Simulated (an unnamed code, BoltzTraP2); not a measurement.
# MgO: band edges, effective masses and transport

Wanted: the gap, valleys, effective masses and constant-relaxation-time transport of MgO.

Method: DFT PBEsol, scalar-relativistic, plane waves, PAW, in the unnamed code.

## 1. The starting structure

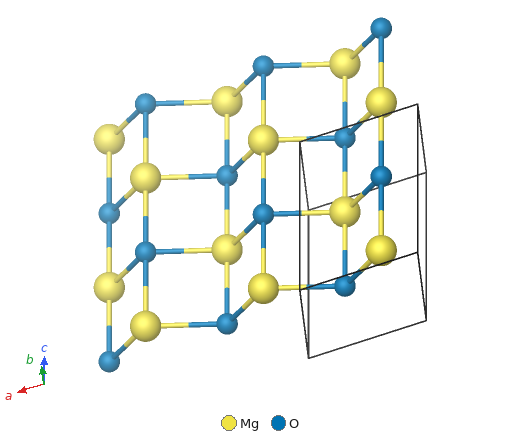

Start, viewed from a free direction; magnesium yellow, oxygen blue. 3×1×2 cells are drawn.

Structure file:

```cif
data_structure
_symmetry_space_group_name_H-M 'P 1'
_symmetry_Int_Tables_number 1
_cell_length_a 3.4864
_cell_length_b 3.4864
_cell_length_c 4.1780
_cell_angle_alpha 90.000
_cell_angle_beta 90.000
_cell_angle_gamma 120.000
_cell_volume 43.98
loop_
_atom_site_label
_atom_site_type_symbol
_atom_site_fract_x
_atom_site_fract_y
_atom_site_fract_z
_atom_site_occupancy
Mg1 Mg 0.66667 0.33333 0.75000 1
Mg2 Mg 0.33333 0.66667 0.25000 1
O3 O 0.66667 0.33333 0.25000 1
O4 O 0.33333 0.66667 0.75000 1
```

## 2. A first look on a coarse mesh

A cheap first run: it tells metal from semiconductor and sets the mesh and the occupations of what follows.

File input.yaml:

```yaml
crystal:
  lattice:
    - [3.486378, 0.0, 0.0]
    - [-1.743189, 3.019292, 0.0]
    - [0.0, 0.0, 4.178041]
  atoms:
    - { symbol: Mg, position: [0.666667, 0.333333, 0.75] }
    - { symbol: Mg, position: [0.333333, 0.666667, 0.25] }
    - { symbol: O, position: [0.666667, 0.333333, 0.25] }
    - { symbol: O, position: [0.333333, 0.666667, 0.75] }
kpoints:
  mp_grid: { grid: [6, 6, 4] }
hamiltonian:
  xc: pbesol
scf:
  occupations: { method: gaussian, width: 0.1 }
output:
  forces: true
  stress: true
  eigenvalues: true
```

Launch:

```sh
dft run input.yaml --threads 2 --pin off --max-ram 5120MiB --backend cpu --events-out ev --progress --plain --runs-dir out
```

Numbers of over 12 decimals in the logs are rounded to 6 here.

What it wrote:

```text
Warning: the atoms were moved onto the symmetric positions of the space group found under crystal.symmetry.tolerance 1.0e-5 (fractional; no operation is sought that the atoms, as they stand in a round, miss by more than twice it, and no atom is moved by as much as it), and the run uses the moved positions. Before a round's move an operation carried an atom to 3.49e-6 Å from where it should land, the largest such dist [...]
Engine: dft, aarch64-unknown-linux-gnu
Pseudopotentials: kind: paw
Pseudopotential: Mg, paw, valence charge 10, recommended cutoff 420 eV (normal), Mg.paw
Pseudopotential: O, paw, valence charge 6, recommended cutoff 420 eV (normal), O.paw
Functional definition: PBEsol
  exchange = pbesol_x
  correlation = pbesol_c
Crystal: 4 atoms, lattice volume = 43.980 Å³
Basis set: ecut = 420 eV, 823 PW (Γ), exchange–correlation on 48×48×60 points (8 copies of the dense FFT grid, shifted against one another)
Bands: 20, of which v1, the nominal top of the filled ones, is band 16 counted from 1 (15 counted from 0)
Symmetry: 24 space group operations
Space group: P63/mmc (ITA 194), of the structure as read, at distance tolerance 3.5e-5 Å
k-points: 21 of 144
Non-local potential: Mg, projectors of the file, l = 0: 3, l = 1: 2, l = 2: 1
Non-local potential: O, projectors of the file, l = 0: 2, l = 1: 2, l = 2: 1
PAW form: soft (Blöchl's): semilocal exchange-correlation on the pseudo side does not see the compensation charge
PAW frozen core: Mg, regenerated for the run's functional, and the local potential with it (the file was generated under x = pbe(κ = 0.804, μ = 0.219515), c = pbe(β = 0.066725))
PAW frozen core: O, regenerated for the run's functional, and the local potential with it (the file was generated under x = pbe(κ = 0.804, μ = 0.219515), c = pbe(β = 0.066725))
PAW one-centre angular grid: Mg, 110 points (default); XC on 64 Gauss nodes
PAW one-centre angular grid: O, 110 points (default); XC on 64 Gauss nodes
Initial density: superposition of atomic densities (neutral atoms: chi_scale 0, normalization atom), corrected by the library's trained network
Initial wavefunctions: pseudopotential atomic-orbital guess
Functional: x = pbesol(κ = 0.804, μ = 0.123457), c = pbesol(β = 0.046)
SCF iter   1: F=—  HF=-4951.499799 eV  |F-HF|=—  |Δ(HF+E_count)|=         —  Δρ=1.37e-2  dr2=6.74e-2  ethr=1.77e-3  ⟨swp⟩=5.1  Hψ=1908  notcnv=0
preconditioner: auto → Resta (q_TF=auto, 2.587 Å⁻¹)  ε∞=3.3  [insulator: Δε(μ)=3.154 eV  Ē_g=14.777 eV  σ=0.100 eV  W_gap=1.00  n_scr=20 (ndim 8)  ℏωp=22.4 eV  f_vac=0.058  D(μ)=0.00/eV (n_scr^D=0)  ε∞_Penn≈3.3]
SCF iter   2: F=—  HF=-4951.480542 eV  |F-HF|=—  |Δ(HF+E_count)|=   1.93e-2  Δρ=2.37e-3  dr2=8.21e-4  ethr=2.11e-4  ⟨swp⟩=2.0  Hψ=773  notcnv=0
SCF iter   3: F=—  HF=-4951.480354 eV  |F-HF|=—  |Δ(HF+E_count)|=   1.88e-4  Δρ=9.12e-4  dr2=2.09e-4  ethr=2.57e-6  ⟨swp⟩=3.0  Hψ=756  notcnv=0
SCF iter   4: F=—  HF=-4951.480379 eV  |F-HF|=—  |Δ(HF+E_count)|=   2.54e-5  Δρ=2.45e-4  dr2=2.01e-5  ethr=6.54e-7  ⟨swp⟩=2.0  Hψ=751  notcnv=0
SCF iter   5: F=—  HF=-4951.480708 eV  |F-HF|=—  |Δ(HF+E_count)|=   3.28e-4  Δρ=3.03e-5  dr2=4.19e-7  ethr=6.29e-8  ⟨swp⟩=2.1  Hψ=591  notcnv=0
SCF iter   6: F=-4951.480708 eV  HF=-4951.480708 eV  |F-HF|=7.98e-9  |Δ(HF+E_count)|=   4.33e-7  Δρ=4.42e-6  dr2=1.34e-8  ethr=3.13e-10  ⟨swp⟩=5.0  Hψ=1726  notcnv=0
SCF 1 converged in 6 iterations: F = -4951.480708 eV  dr2 = 1.34e-8
  greatest PAW one-centre occupation: 1.000 electrons in one spin orbital (limit 2), on the Mg atom at site 1 (counted from 0), in its partial waves of l = 0
SCF converged after 6 iterations
Free energy (F): -4951.480708 eV
Harris-Foulkes:  -4951.480708 eV  (|F-HF|=7.98e-9)
Internal energy: -4951.480708 eV  (E = F + TS)
E sigma→0 (E₀):  -4951.480708 eV
Fermi energy:    7.743581 eV
--- Per-component energies (eV) ---
  E_band       = -645.066349
  E_kinetic    = 508.813975
  E_local      = -3643.906019  (includes V_loc(G=0)·N_el)
  E_nonlocal   = 287.783970
  E_hartree    = 1295.496141
  E_xc         = -207.021491
  E_vxc        = -266.683647  (∫ρ·V_xc dr)
  E_paw        = -865.994159  (= ΣΔE_a)
  E_vpaw       = -122.075892  (= ΣTr[D̂ρ^β])
  E_aug_tail   = 0.004976  (compensation charges beyond the density's cutoff)
  E_ewald      = -2326.846402
  E_core_change = 0.188300  (= ΣΔE_core)
  E_smearing   = -0.000000  (= −TS)
  E_closure    = 0.000000  (closes the sum)
  Σ components = -4951.480708   (vs F -4951.480708, Δ=0.00e0)
--- Forces (eV/Å), atoms counted from 1 ---
  atom   1  Mg     0.00000000     0.00000000     0.00000000
  atom   2  Mg     0.00000000    -0.00000000     0.00000000
  atom   3  O      0.00000000     0.00000000     0.00000000
  atom   4  O     -0.00000000    -0.00000000     0.00000000
  max |Σ_I F_I| component: 1.85e-17 eV/Å
--- Stress (GPa, compression-positive) ---
        0.969160       0.000000       0.000000
        0.000000       0.969160       0.000000
        0.000000       0.000000       1.348206
  P = ⅓ Tr σ = 1.0955 GPa (10.955 kbar)
--- Band table (eV; the first three rows and the last of 21) ---
  k-point 0: bands = [... 12 lower, 4.3413, 5.2767, 5.2767, 6.0849, 9.4023, 15.4743, 18.1901, 18.5190]
  k-point 1: bands = [... 12 lower, 4.4680, 5.0841, 5.1296, 5.1296, 10.4935, 14.4234, 18.3878, 18.3879]
  k-point 2: bands = [... 12 lower, 4.7890, 4.7890, 4.7890, 4.7890, 12.4413, 12.4413, 18.8724, 18.8724]
  k-point 20: bands = [... 12 lower, 3.5793, 3.5793, 5.7033, 5.7033, 14.0914, 14.0914, 16.8500, 16.8500]
```

The job ended after 0.97 s (2 threads of Arm Neoverse N1, shared host; peak memory 0.27 GiB).

In the SCF lines HF is the Harris–Foulkes energy and dr2 the Hartree energy of the density residual, in eV; the loop may stop once dr2 is under the threshold and the program's other checks hold. Hψ counts applications of the Hamiltonian.

A gap read on the k-mesh alone can miss the band edges.

This step gave:

```
free energy                         : -4951.4807 eV
pressure                            : 1.096 GPa
energy per atom                     : -1237.8702 eV
volume per atom                     : 10.99 Å³
VBM k                               : 0, 0, 0
CBM k                               : 0, 0, 0
gap on the ground-state mesh        : 3.317 eV
direct gap on the ground-state mesh : 3.317 eV
```

The cell starts compressed (1.1 GPa), and the mesh shows a gap of 3.32 eV.

## 3. Relaxation

Gaps and masses hang on the geometry, which is therefore relaxed at this level first.

input.yaml, the sections that differ from step 2:

```yaml
kpoints:
  mp_grid: { grid: [9, 9, 6] }
scf:
  occupations: { method: gaussian, width: 0.02 }
output:
  forces: true
  stress: true
  eigenvalues: true
  write_density: true
  write_potential: true
  elf: true
  volumetric_format: npy
relax:
  adjacent_minimum: "off"
  f_tol: 0.005
  max_steps: 80
  cell: { stress_tol: 0.05 }
# crystal, hamiltonian: as in step 2
```

What it wrote:

```text
[...]
Crystal: 4 atoms, lattice volume = 43.980 Å³
Basis set: ecut = 420 eV, 823 PW (Γ), exchange–correlation on 48×48×60 points (8 copies of the dense FFT grid, shifted against one another)
Bands: 20, of which v1, the nominal top of the filled ones, is band 16 counted from 1 (15 counted from 0)
Symmetry: 24 space group operations
[...]
k-points: 48 of 486
[...]
SCF iter   1: F=—  HF=-4951.499872 eV  |F-HF|=—  |Δ(HF+E_count)|=         —  Δρ=1.37e-2  dr2=6.76e-2  ethr=1.77e-3  ⟨swp⟩=6.0  Hψ=4493  notcnv=0
[...]
SCF iter   6: F=-4951.480952 eV  HF=-4951.480952 eV  |F-HF|=8.59e-9  |Δ(HF+E_count)|=   4.32e-7  Δρ=4.47e-6  dr2=1.36e-8  ethr=3.13e-10  ⟨swp⟩=9.0  Hψ=6403  notcnv=0
SCF 1 converged in 6 iterations: F = -4951.480952 eV  dr2 = 1.36e-8
[...]
relax step   1: F+E_penalty+E_count = -4951.48095190 eV  Δ(F+E_penalty+E_count) = +0.000e0 eV  max|allowed force component| = 6.939e-17 eV/Å  Δτ_max = 0.0000 Å  P = +1.097 GPa  Ω = 43.980 Å³  (6 SCF iters, dr2 threshold 1.00e-7 eV, accepted)
Crystal: 4 atoms, lattice volume = 44.129 Å³
[...]
iter 1 solved again at ethr=2.34e-7 eV; its pass at ethr=3.10e-3 eV (dr2=7.49e-5 eV) is discarded
[...]
SCF iter   4: F=-4951.481264 eV  HF=-4951.481264 eV  |F-HF|=3.94e-8  |Δ(HF+E_count)|=   2.51e-7  Δρ=1.28e-5  dr2=9.43e-8  ethr=1.25e-9  ⟨swp⟩=6.2  Hψ=5947  notcnv=0
SCF 2 converged in 4 iterations: F = -4951.481264 eV  dr2 = 9.43e-8
relax step   2: F+E_penalty+E_count = -4951.48126429 eV  Δ(F+E_penalty+E_count) = -3.124e-4 eV  max|allowed force component| = 1.482e-16 eV/Å  Δτ_max = 0.0000 Å  P = +0.619 GPa  Ω = 44.129 Å³  energy of the carried Pulay correction = -5.046e-4 eV  (4 SCF iters, dr2 threshold 4.00e-7 eV, accepted)
Crystal: 4 atoms, lattice volume = 44.324 Å³
Basis set: ecut = 420 eV, 837 PW (Γ), exchange–correlation on 48×48×60 points (8 copies of the dense FFT grid, shifted against one another)
[...]
SCF iter   4: F=-4951.481011 eV  HF=-4951.481011 eV  |F-HF|=7.14e-8  |Δ(HF+E_count)|=   3.06e-7  Δρ=1.74e-5  dr2=1.71e-7  ethr=1.25e-9  ⟨swp⟩=6.2  Hψ=5962  notcnv=0
SCF 3 converged in 4 iterations: F = -4951.481011 eV  dr2 = 1.71e-7
relax step   3: F+E_penalty+E_count = -4951.48101141 eV  Δ(F+E_penalty+E_count) = +2.529e-4 eV  max|allowed force component| = 9.252e-17 eV/Å  Δτ_max = 0.0000 Å  P = +0.002 GPa  Ω = 44.324 Å³  energy of the carried Pulay correction = -1.163e-3 eV  (4 SCF iters, dr2 threshold 4.00e-7 eV, accepted)
[...]
relax step   4: F+E_penalty+E_count = -4951.48100767 eV  Δ(F+E_penalty+E_count) = +3.736e-6 eV  max|allowed force component| = 1.850e-16 eV/Å  Δτ_max = 0.0000 Å  P = -0.004 GPa  Ω = 44.326 Å³  energy of the carried Pulay correction = -1.170e-3 eV  (4 SCF iters, dr2 threshold 9.22e-9 eV, accepted)
[...]
relax step   5: F+E_penalty+E_count = -4951.48219786 eV  Δ(F+E_penalty+E_count) = -1.190e-3 eV  max|allowed force component| = 2.037e-16 eV/Å  Δτ_max = 0.0000 Å  P = +0.046 GPa  Ω = 44.326 Å³  stress off target by 8.31e-2 GPa  SCF on the basis re-selected at this cell (its energy is not comparable with the rows above)  (5 SCF iters)
[...]
relax step   6: F+E_penalty+E_count = -4951.48215360 eV  Δ(F+E_penalty+E_count) = +4.426e-5 eV  max|allowed force component| = 1.110e-16 eV/Å  Δτ_max = 0.0000 Å  P = +0.002 GPa  Ω = 44.340 Å³  energy of the carried Pulay correction = -4.783e-5 eV  (4 SCF iters, dr2 threshold 1.73e-8 eV, accepted)
[...]
SCF iter   5: F=-4951.482243 eV  HF=-4951.482243 eV  |F-HF|=3.64e-12  |Δ(HF+E_count)|=  5.18e-11  Δρ=3.50e-7  dr2=2.71e-11  ethr=1.00e-12  ⟨swp⟩=6.0  Hψ=4126  notcnv=0
SCF 7 converged in 5 iterations: F = -4951.482243 eV  dr2 = 2.71e-11
relax step   7: F+E_penalty+E_count = -4951.48224287 eV  Δ(F+E_penalty+E_count) = -8.927e-5 eV  max|allowed force component| = 7.401e-17 eV/Å  Δτ_max = 0.0000 Å  P = +0.003 GPa  Ω = 44.340 Å³  stress off target by 5.03e-3 GPa  SCF on the basis re-selected at this cell (its energy is not comparable with the rows above)  (5 SCF iters)
[...]
SCF converged after 5 iterations
Free energy (F): -4951.482243 eV
[...]
Internal energy: -4951.482243 eV  (E = F + TS)
E sigma→0 (E₀):  -4951.482243 eV
Fermi energy:    7.637410 eV
[...]
--- Stress (GPa, compression-positive) ---
        0.002562      -0.000000       0.000000
        0.000000       0.002562       0.000000
        0.000000       0.000000       0.005032
  P = ⅓ Tr σ = 0.0034 GPa (0.034 kbar)
--- Band table (eV; the first three rows and the last of 48) ---
  k-point 0: bands = [... 12 lower, 4.2727, 5.1980, 5.1980, 6.0000, 9.2748, 15.3162, 18.0236, 18.3883]
  k-point 1: bands = [... 12 lower, 4.3295, 5.1312, 5.1312, 5.4821, 9.8283, 14.8065, 18.2917, 18.2917]
  k-point 2: bands = [... 12 lower, 4.4896, 4.4944, 4.9525, 4.9525, 10.9797, 13.6580, 18.3127, 18.3127]
  k-point 47: bands = [... 12 lower, 3.5136, 3.5136, 5.6205, 5.6205, 13.9784, 13.9784, 16.6867, 16.6867]
--- Relaxed structure (5 steps of the walk, 5 accepted, 2 SCFs on fresh bases) ---
  F+E_penalty+E_count = -4951.48224287 eV   max|allowed force component| = 7.401e-17 eV/Å   (the final SCF, on the basis selected at the relaxed cell)
  cell:  # Å, volume = 44.3399 Å³
    - [3.493950, 0, 0.0]
    - [-1.746975, 3.025850, 0.0]
    - [0.0, 0.0, 4.194026]
  atoms:
    - { symbol: Mg, position: [0.666667, 0.333333, 0.75] }
    - { symbol: Mg, position: [0.333333, 0.666667, 0.25] }
    - { symbol: O, position: [0.666667, 0.333333, 0.25] }
    - { symbol: O, position: [0.333333, 0.666667, 0.75] }
```

It took 13 s on 2 threads; peak memory 0.33 GiB.

Step by step:

| step | energy less that of the first step (eV) | largest force component (eV/Å) | pressure (GPa) | volume (Å³) |
| --- | --- | --- | --- | --- |
| 1 | 0.0000 | 0.0000 | 1.10 | 43.98 |
| 2 | -0.0003 | 0.0000 | 0.62 | 44.13 |
| 3 | -0.0001 | 0.0000 | 0.00 | 44.32 |
| 4 | -0.0001 | 0.0000 | 0.00 | 44.33 |
| 5* | -0.0012 | 0.0000 | 0.05 | 44.33 |
| 6 | -0.0012 | 0.0000 | 0.00 | 44.34 |
| 7* | -0.0013 | 0.0000 | 0.00 | 44.34 |

Relaxation steps marked * repeat the geometry before them on a plane-wave basis chosen anew for their cell, so energy and pressure can jump there.

Forces are held to the 24 operations that the run works with; a distortion that breaks them can't arise in this run.

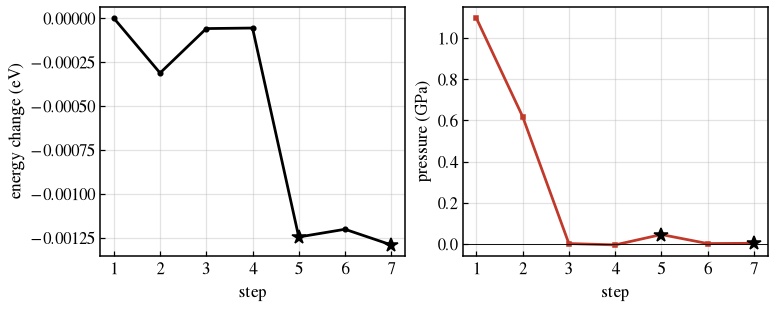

Energy and pressure along the relaxation. Stars mark steps on a basis chosen anew.

| conventional cell, symmetrised | before | after | change |
| --- | --- | --- | --- |
| a (Å) | 3.486 | 3.494 | +0.2 % |
| b (Å) | 3.486 | 3.494 | +0.2 % |
| c (Å) | 4.178 | 4.194 | +0.4 % |
| volume (Å³/atom) | 10.99 | 11.08 | +0.8 % |

The relaxed structure:

```cif
data_structure
_symmetry_space_group_name_H-M 'P 1'
_symmetry_Int_Tables_number 1
_cell_length_a 3.4940
_cell_length_b 3.4940
_cell_length_c 4.1940
_cell_angle_alpha 90.000
_cell_angle_beta 90.000
_cell_angle_gamma 120.000
_cell_volume 44.34
loop_
_atom_site_label
_atom_site_type_symbol
_atom_site_fract_x
_atom_site_fract_y
_atom_site_fract_z
_atom_site_occupancy
Mg1 Mg 0.66667 0.33333 0.75000 1
Mg2 Mg 0.33333 0.66667 0.25000 1
O3 O 0.66667 0.33333 0.25000 1
O4 O 0.33333 0.66667 0.75000 1
```

Numbers from this step:

```
free energy                         : -4951.4822 eV
pressure                            : 0.003385 GPa
energy per atom                     : -1237.8706 eV
volume per atom                     : 11.08 Å³
gap on the ground-state mesh        : 3.275 eV
direct gap on the ground-state mesh : 3.275 eV
```

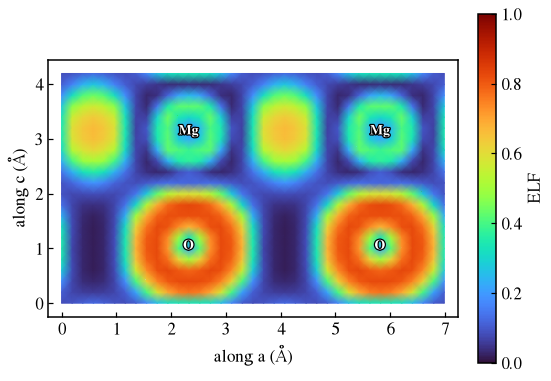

ELF in the ac plane at fractional y = 0.333, with atoms of Mg and O within 0.2 Å of it. It is the smooth field of the valence electrons, not physical close to the nuclei.

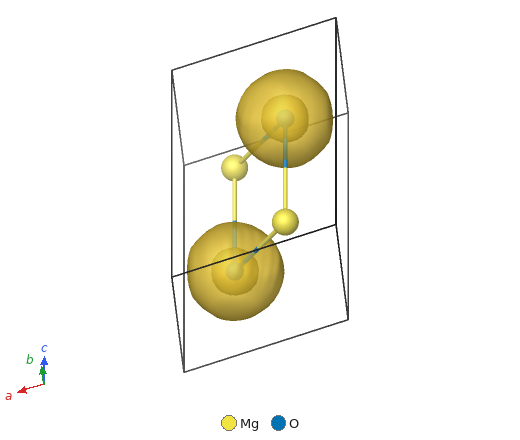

Surface of ELF = 0.75.

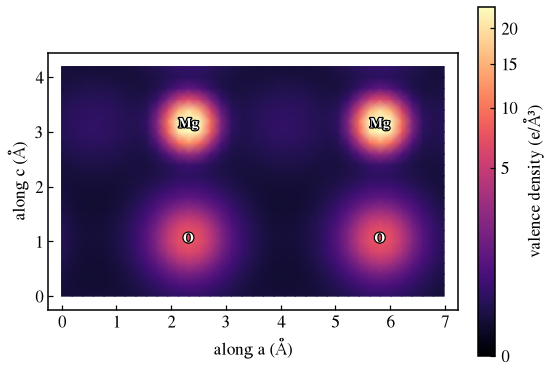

Valence density in the ac plane at fractional y = 0.333, with atoms of Mg and O within 0.2 Å of it. It is the smooth field of the valence electrons, not physical close to the nuclei. The colour scale is stretched toward low values.

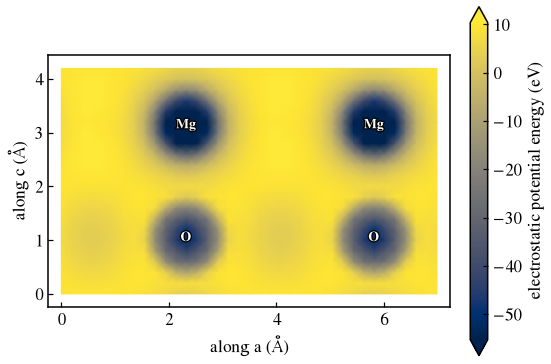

Electrostatic potential energy in the ac plane at fractional y = 0.333, with atoms of Mg and O within 0.2 Å of it. With pseudopotentials it is smooth inside the atoms' cores, unlike the true potential.

## 4. Tighter thresholds

The runs that follow take small differences, which need a base closer to rest than an ordinary relaxation gives.

File input.yaml:

```yaml
crystal:
  lattice:
    - [3.4939500481, 0.0, 0.0]
    - [-1.7469750241, 3.0258495012, 0.0]
    - [0.0, 0.0, 4.1940264038]
  atoms:
    - { symbol: Mg, position: [0.6666666667, 0.3333333333, 0.75] }
    - { symbol: Mg, position: [0.3333333333, 0.6666666667, 0.25] }
    - { symbol: O, position: [0.6666666667, 0.3333333333, 0.25] }
    - { symbol: O, position: [0.3333333333, 0.6666666667, 0.75] }
kpoints:
  mp_grid: { grid: [9, 9, 6] }
hamiltonian:
  xc: pbesol
scf:
  occupations: { method: fixed }
output:
  forces: true
  stress: true
  eigenvalues: true
relax:
  adjacent_minimum: "off"
  f_tol: 0.001
  max_steps: 60
  cell: { stress_tol: 0.01 }
```

What it wrote:

```text
[...]
Crystal: 4 atoms, lattice volume = 44.340 Å³
Basis set: ecut = 420 eV, 837 PW (Γ), exchange–correlation on 48×48×60 points (8 copies of the dense FFT grid, shifted against one another)
Bands: 20, of which v1, the nominal top of the filled ones, is band 16 counted from 1 (15 counted from 0)
Symmetry: 24 space group operations
[...]
k-points: 48 of 486
[...]
--- Relaxed structure (1 steps of the walk, 1 accepted, 1 SCFs on fresh bases) ---
[...]
cell:  # Å, volume = 44.3399 Å³
    - [3.493950, 2.886752788892614e-11, 0.0]
    - [-1.746975, 3.025850, 0.0]
    - [0.0, 0.0, 4.1940264038]
  atoms:
    - { symbol: Mg, position: [0.666667, 0.333333, 0.750000] }
    - { symbol: Mg, position: [0.333333, 0.666667, 0.25] }
    - { symbol: O, position: [0.666667, 0.333333, 0.25] }
    - { symbol: O, position: [0.333333, 0.666667, 0.750000] }
[key lines of the parts left out:]
SCF converged after 8 iterations
Free energy (F): -4951.482243 eV
Fermi energy:    6.000030 eV
P = ⅓ Tr σ = 0.0034 GPa (0.034 kbar)
```

Wall time 4.3 s (2 threads); peak memory 0.32 GiB.

Little changed from the start: no atom moved by 0.005 Å and no cell edge by 0.1 %.

Numbers from this step:

```
pressure : 0.003376 GPa
```

[end of part 1 of 3]

[Launcher and loader lines and one remark on files are left out of these logs.]

[Logs are printed without paths, hosts, clocks, repeated set-up lines and the standing remarks that a program may print on its own settings, such as how far it seeks lower states.]

[Hosts, paths, dates, database ids (printed as entryN), source tags and the programs' standing remarks are cut or masked in the printed files.]
